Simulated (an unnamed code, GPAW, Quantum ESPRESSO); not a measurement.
# Angle-resolved view of monolayer PbBiIO2

Aim: the bands that angle-resolved photoemission would see on monolayer PbBiIO2, and the vacuum level. Spin–orbit coupling is left out of the bands unless a step names it.

Program: unnamed code, Quantum ESPRESSO 7.5 and GPAW 26.7.0. Level of theory: DFT, LDA, plane-wave PAW, default files, scalar-relativistic, in the first sound run; inputs show where later runs differ. Results are calculated unless marked as measured.

## 1. Set-up

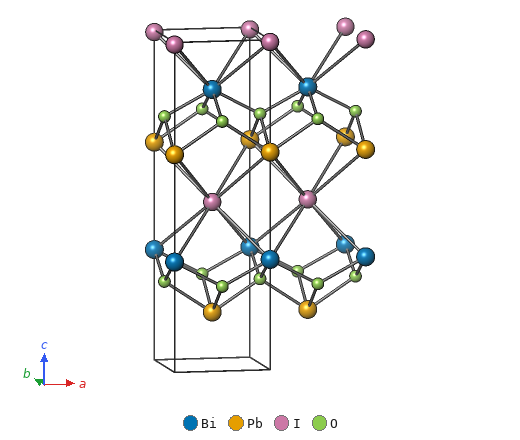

The starting structure, seen slightly off an axis (bismuth blue, lead orange, iodine pink, oxygen green). 2×1×1 cells are drawn. This picture shows the conventional cell, with its axes. Some periodic images of atoms are drawn too.

## 2. The crystal that the slab is cut from

The crystal itself, as given and without relaxation, is the reference for what the surface changes.

Input file input.yaml:

```yaml
crystal:
  lattice:
    - [-2.036731, 2.036731, 6.94164]
    - [2.036731, -2.036731, 6.94164]
    - [2.036731, 2.036731, -6.94164]
  atoms:
    - { symbol: Bi, position: [0.334222, 0.334222, 0.0] }
    - { symbol: Pb, position: [0.659568, 0.659568, 0.0] }
    - { symbol: I, position: [0.993347, 0.993347, 0.0] }
    - { symbol: O, position: [0.256431, 0.756431, 0.5] }
    - { symbol: O, position: [0.756431, 0.256431, 0.5] }
kpoints:
  mp_grid: { grid: [10, 10, 10] }
scf:
  occupations: { method: fermi_dirac, width: 0.02 }
  n_extra_bands: 12
hamiltonian:
  xc: lda
  pseudopotentials: { kind: paw }
output:
  forces: true
  stress: true
  efg: { contact_densities: true }
  dos:
    projected: true
    de: 0.05
    e_range: [-30, 12]
    nscf_kmesh: { grid: [14, 14, 14] }
```

The run is started by

```bash
$ dft run input.yaml --threads 4 --pin off --max-ram 12288MiB --backend cpu --events-out ev --progress --plain --runs-dir out
```

Numbers of over 12 decimals in the logs are rounded to 6 here.

Output:

```text
basis.fft_grid_basis auto: the FFT boxes are laid along the combinations [[1, 0, 1], [0, 1, 1], [0, 0, 1]] of the cell's own vectors, 4.073, 4.073 and 7.516 Å long. The dense box has 30×30×54 points. Along the cell's own vectors, as sized, it would have 54×54×54, 3.24 times as many. Of the 8 symmetry operations that the crystal satisfies within crystal.symmetry.tolerance (time reversal apart; of a slab, those that ke [...]
scf.n_extra_bands = 12 over 29 filled bands (N_el = 58.0): the run solves 41 bands
I, Pb, Bi: output.efg is read without spin–orbit coupling, which moves field gradients at and beside such atoms by some per cent and up to a factor of two; PAW files take it under magnetization.noncollinear and magnetization.spin_orbit
Engine: dft, x86_64-unknown-linux-gnu
Pseudopotentials: kind: paw
Pseudopotential: Bi, paw, valence charge 15, recommended cutoff 420 eV (normal), Bi.paw
Pseudopotential: Pb, paw, valence charge 14, recommended cutoff 420 eV (normal), Pb.paw
Pseudopotential: I, paw, valence charge 17, recommended cutoff 420 eV (normal), I.paw
Pseudopotential: O, paw, valence charge 6, recommended cutoff 420 eV (normal), O.paw
Functional definition: SPW92
  exchange = slater_x
  correlation = pw_c
Crystal: 5 atoms, lattice volume = 115.183 Å³
Basis set: ecut = 420 eV, 2251 PW (Γ), FFT grids on a1+a3, a2+a3, a3
Bands: 41, of which v1, the nominal top of the filled ones, is band 29 counted from 1 (28 counted from 0)
Symmetry: 8 space group operations
Space group: I4mm (ITA 107), of the structure as read, at distance tolerance 4.9e-5 Å
k-points: 102 of 1000 (time reversal used)
Non-local potential: Bi, projectors of the file, l = 0: 2, l = 1: 2, l = 2: 2, l = 3: 2
Non-local potential: Pb, projectors of the file, l = 0: 2, l = 1: 2, l = 2: 2, l = 3: 2
Non-local potential: I, projectors of the file, l = 0: 2, l = 1: 2, l = 2: 2, l = 3: 2
Non-local potential: O, projectors of the file, l = 0: 2, l = 1: 2, l = 2: 1
PAW form: soft (Blöchl's): semilocal exchange-correlation on the pseudo side does not see the compensation charge
PAW frozen core: Bi, regenerated for the run's functional, and the local potential with it (the file was generated under x = pbe(κ = 0.804, μ = 0.219515), c = pbe(β = 0.066725))
PAW frozen core: Pb, regenerated for the run's functional, and the local potential with it (the file was generated under x = pbe(κ = 0.804, μ = 0.219515), c = pbe(β = 0.066725))
PAW frozen core: I, regenerated for the run's functional, and the local potential with it (the file was generated under x = pbe(κ = 0.804, μ = 0.219515), c = pbe(β = 0.066725))
PAW frozen core: O, regenerated for the run's functional, and the local potential with it (the file was generated under x = pbe(κ = 0.804, μ = 0.219515), c = pbe(β = 0.066725))
PAW one-centre angular grid: Bi, 590 points (default); XC on 64 Gauss nodes
PAW one-centre angular grid: Pb, 590 points (default); XC on 64 Gauss nodes
PAW one-centre angular grid: I, 590 points (default); XC on 64 Gauss nodes
PAW one-centre angular grid: O, 110 points (default); XC on 64 Gauss nodes
Initial density: superposition of atomic densities (neutral atoms: chi_scale 0, normalization atom), corrected by the library's trained network
Initial wavefunctions: pseudopotential atomic-orbital guess
Functional: x = slater, c = lda
SCF iter   1: F=—  HF=-32154.993170 eV  |F-HF|=—  |Δ(HF+E_count)|=         —  Δρ=1.25e-2  dr2=1.74e-1  ethr=1.77e-3  ⟨swp⟩=7.9  Hψ=21753  notcnv=0  defer=112
preconditioner: auto → Resta (q_TF=auto, 2.433 Å⁻¹)  ε∞=2.7  [insulator: Δε(μ)=1.560 eV  Ē_g=18.231 eV  σ=0.020 eV  W_gap=1.00  n_scr=32 (ndim 8)  ℏωp=24.0 eV  f_vac=0.011  D(μ)=0.00/eV (n_scr^D=0)  ε∞_Penn≈2.7]
SCF iter   2: F=—  HF=-32154.966984 eV  |F-HF|=—  |Δ(HF+E_count)|=   2.62e-2  Δρ=7.62e-3  dr2=7.05e-2  ethr=3.00e-4  ⟨swp⟩=2.9  Hψ=7888  notcnv=0  defer=514
SCF iter   3: F=—  HF=-32154.954287 eV  |F-HF|=—  |Δ(HF+E_count)|=   1.27e-2  Δρ=1.98e-3  dr2=3.89e-3  ethr=1.22e-4  ⟨swp⟩=2.2  Hψ=5226  notcnv=0  defer=514
SCF iter   4: F=—  HF=-32154.953189 eV  |F-HF|=—  |Δ(HF+E_count)|=   1.10e-3  Δρ=4.79e-4  dr2=2.24e-4  ethr=6.70e-6  ⟨swp⟩=2.4  Hψ=6741  notcnv=0  defer=514
SCF iter   5: F=—  HF=-32154.953153 eV  |F-HF|=—  |Δ(HF+E_count)|=   3.55e-5  Δρ=7.85e-5  dr2=6.81e-6  ethr=3.86e-7  ⟨swp⟩=2.2  Hψ=4625  notcnv=0  defer=514
SCF iter   6: F=—  HF=-32154.953153 eV  |F-HF|=—  |Δ(HF+E_count)|=   8.01e-7  Δρ=2.18e-5  dr2=4.62e-7  ethr=1.17e-8  ⟨swp⟩=2.5  Hψ=5913  notcnv=0  defer=514
SCF iter   7: F=-32154.953153 eV  HF=-32154.953153 eV  |F-HF|=3.01e-9  |Δ(HF+E_count)|=   1.41e-7  Δρ=3.29e-6  dr2=1.56e-8  ethr=1.72e-10  ⟨swp⟩=13.3  Hψ=24595  notcnv=0
SCF 1 converged in 7 iterations: F = -32154.953153 eV  dr2 = 1.56e-8
  greatest PAW one-centre occupation: 1.000 electrons in one spin orbital (limit 2), on the I atom at site 2 (counted from 0), in its partial waves of l = 2
NSCF: frozen V_eff on 244 k-points
SCF converged after 7 iterations
Free energy (F): -32154.953153 eV
Harris-Foulkes:  -32154.953153 eV  (|F-HF|=3.01e-9)
Internal energy: -32154.953153 eV  (E = F + TS)
E sigma→0 (E₀):  -32154.953153 eV
Fermi energy:    8.473848 eV
--- Per-component energies (eV) ---
  E_band       = -525.013856
  E_kinetic    = 1123.342226
  E_local      = -5204.654637  (includes V_loc(G=0)·N_el)
  E_nonlocal   = 936.215449
  E_hartree    = 2164.293948
  E_xc         = -641.632105
  E_vxc        = -592.666202  (∫ρ·V_xc dr)
  E_paw        = -25407.293744  (= ΣΔE_a)
  E_vpaw       = -1115.849361  (= ΣTr[D̂ρ^β])
  E_aug_tail   = 0.004662  (compensation charges beyond the density's cutoff)
  E_ewald      = -5126.121410
  E_core_change = 0.892460  (= ΣΔE_core)
  E_smearing   = -0.000000  (= −TS)
  E_closure    = 0.000000  (closes the sum)
  Σ components = -32154.953153   (vs F -32154.953153, Δ=0.00e0)
--- Forces (eV/Å), atoms counted from 1 ---
  atom   1  Bi    -0.00000000     0.00000000    -0.63353148
  atom   2  Pb     0.00000000     0.00000000     0.63774275
  atom   3  I     -0.00000000     0.00000000    -0.09278331
  atom   4  O     -0.00000000     0.00000000     0.04429817
  atom   5  O      0.00000000    -0.00000000     0.04429817
  max |Σ_I F_I| component: 2.43e-5 eV/Å
--- Stress (GPa, compression-positive) ---
       -5.937428       0.000000      -0.000000
        0.000000      -5.937428      -0.000000
       -0.000000      -0.000000      -4.800484
  P = ⅓ Tr σ = -5.5584 GPa (-55.584 kbar)
--- PAW observables at the nuclei: V_zz in 10²¹ V/m², potentials from the cell's mean, atoms counted from 1 ---
  atom   1  Bi V_zz =    -9.917081   η = 0.0000   by run symmetry: allowed
            electrostatic potential = -17828.638465 V   contact ρ = 17837826.115684 e/Å³
  atom   2  Pb V_zz =   -13.071028   η = 0.0000   by run symmetry: allowed
            electrostatic potential = -17478.816815 V   contact ρ = 16469287.191193 e/Å³
  atom   3  I  V_zz =    +7.440178   η = 0.0000   by run symmetry: allowed
            electrostatic potential = -8891.286295 V   contact ρ = 1597657.839365 e/Å³
  atom   4  O  V_zz =    +4.546185   η = 0.5541   by run symmetry: allowed
            electrostatic potential = -625.469812 V   contact ρ = 2127.548340 e/Å³
  atom   5  O  V_zz =    +4.546185   η = 0.5541   by run symmetry: allowed
            electrostatic potential = -625.469812 V   contact ρ = 2127.548340 e/Å³
--- Band table (eV; the first three rows and the last of 102) ---
  k-point 0: bands = [... 25 lower, 6.1006, 7.1160, 7.1280, 7.1280, 9.2759, 11.9758, 12.6631, 12.6631, ... 8 higher]
  k-point 1: bands = [... 25 lower, 6.2927, 6.8409, 6.9886, 7.3068, 9.8961, 11.7636, 12.1290, 12.6652, ... 8 higher]
  k-point 2: bands = [... 25 lower, 6.4553, 6.6582, 6.9907, 7.3653, 10.1949, 11.5242, 11.8860, 12.3407, ... 8 higher]
  k-point 101: bands = [... 25 lower, 6.2922, 7.2017, 7.2632, 7.2632, 9.3559, 11.4157, 11.8175, 11.8175, ... 8 higher]
```

Run time: 27 s. Hardware: 4 threads of Intel Xeon Platinum 8375C at 2.90GHz (Ice Lake), shared host; peak memory 0.95 GiB; 1.7 min of CPU time.

The column dr2 measures how far the density is from self-consistency, as an energy; F and HF (Harris–Foulkes) agree once it is small.

Numbers from this step:

| Property | Result |
| --- | --- |
| free energy | -32154.9532 eV |
| Fermi energy | 8.474 eV |
| symmetry operations | 8 |
| pressure | -5.558 GPa |
| gap on the k-mesh | 1.671 eV |
| zero of energy | valence-band maximum |
| share of occupied states in no projected shell | 0.0036 of the occupied states in the window |

Simulated valence spectra by photon energy, shown to 13 eV, since a deeper line would dwarf them at some energies; the 100 % can be that line's tail at the edge; this run's widths, added to any smearing of the DOS itself: Gaussian 0.6 eV, Lorentzian 0.2 eV plus 0.03 an eV of depth. Intensity against binding energy, zero at the valence-band maximum; values in % of the maximum within 13 eV:

| binding energy (eV) | 21.2 eV | 100 eV | 1486.7 eV | 5414.7 eV | 8047.8 eV |
| --- | --- | --- | --- | --- | --- |
| 0 | 39.2 | 26.8 | 49.8 | 49.4 | 43.3 |
| 2 | 70.8 | 86.7 | 49.9 | 50.6 | 45.1 |
| 4 | 42.7 | 55.5 | 26.4 | 31.1 | 29.3 |
| 6 | 3.97 | 6.93 | 14.4 | 19.0 | 19.5 |
| 8 | 1.77 | 4.21 | 9.76 | 11.8 | 11.5 |
| 10 | 4.23 | 11.0 | 31.4 | 42.3 | 43.6 |
| 12 | - | 9.73 | 41.1 | 46.6 | 43.5 |

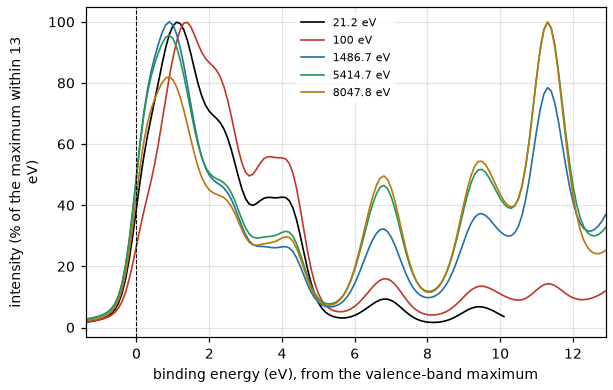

Intensity against binding energy.

Maxima picked by a test of local sharpness, so broad peaks and shoulders can be missing; peaks within 0.45 eV of a curve's cut are left out. Valence peaks, by row:

```
photon energy (eV)  binding energy (eV)  height (% of the maximum within 13 eV)  main shell  its share (%)
              21.2                9.426                                   6.804        O 2p          49.21
              21.2                6.826                                   9.348        O 2p          61.98
              21.2                1.126                                     100        O 2p          48.11
               100                22.13                                   305.2       Bi 5d          98.91
               100                16.58                                   93.01        O 2s          53.75
               100                15.18                                   284.8       Pb 5d          93.75
               100                11.33                                   14.33        I 5s           60.3
               100                9.476                                   13.55        O 2p           47.8
               100                6.826                                   15.99        O 2p          67.69
               100                3.626                                   55.95        O 2p          93.56
               100                1.376                                     100        O 2p          95.37
              1487                22.13                                   908.1       Bi 5d          99.37
              1487                15.18                                   881.4       Pb 5d          97.11
              1487                11.33                                   78.61        I 5s          79.03
              1487                9.476                                   37.32       Bi 6s          56.98
              1487                6.776                                   32.34       Pb 6s          66.25
              1487                4.076                                   26.49       Bi 6p          32.73
              1487               0.9263                                     100        I 5p          82.21
              5415                22.13                                   793.6       Bi 5d           99.5
              5415                15.18                                   740.4       Pb 5d          97.96
              5415                11.33                                     100        I 5s          83.76
              5415                9.476                                   51.85       Bi 6s           71.9
              5415                6.776                                   46.54       Pb 6s          80.09
              5415                4.126                                   31.51       Bi 6p          48.13
              5415               0.8763                                   95.68        I 5p           77.7
              8048                22.13                                   574.5       Bi 5d          99.49
              8048                15.18                                     532       Pb 5d          97.79
              8048                11.33                                     100        I 5s          86.37
              8048                9.476                                   54.55       Bi 6s          76.43
              8048                6.776                                   49.64       Pb 6s          83.71
              8048                4.126                                   29.74       Bi 6p          51.63
              8048               0.8763                                   82.11        I 5p           73.4
```

The spectra weight each projected shell by its atomic cross section (Dirac–Hartree–Slater) and angular factor, for linear light with the analyser at 0° from the polarisation. Broadening, on top of any smearing of the DOS itself: a Gaussian of 0.6 eV and a Lorentzian of 0.2 eV plus 0.03 times the binding energy (full widths), Fermi edge at 77 K. Curves are cut 10 eV under the photon energy, above any shell that the free atom's threshold puts out of reach, or at the lower edge of the window: 10.2 eV at 21.2 eV, 23.7 eV at 100 eV, 23.7 eV at 1486.7 eV, 23.7 eV at 5414.7 eV and 23.7 eV at 8047.8 eV. Dipole terms alone, which is rough above 3 keV; no background, satellites or final-state effects.

How the area divides among the shells (%):

```
shell  21.2 eV  100 eV  1486.7 eV  5414.7 eV  8047.8 eV
Bi 6s      1.6     0.2        1.4        2.8        4.1
Bi 6p      7.1     0.2        0.8        1.6        2.1
Bi 5d      0.0    35.1       43.4       42.9       40.6
Pb 6s      1.3     0.2        1.2        2.4        3.6
Pb 6p      3.6     0.1        0.5        0.9        1.2
Pb 5d      0.0    29.8       39.6       37.9       35.5
 I 5s      0.0     0.9        2.6        4.0        5.4
 I 5p     32.8     0.4        5.2        5.3        5.6
 O 2s      0.0     9.5        4.8        2.1        1.9
 O 2p     53.7    23.6        0.4        0.0        0.0
```

[end of part 1 of 8]

[Logs are printed without paths, hosts, clocks, repeated set-up lines and the standing remarks that a program may print on its own settings, such as how far it seeks lower states.]

[Hosts, paths, dates, database ids (printed as entryN), source tags and the programs' standing remarks are cut or masked in the printed files.]

[Maps of the electrostatic potential energy from the unnamed code leave out the sawtooth potential of an applied field or a dipole correction, so their vacuum need not be flat; work functions include it.]
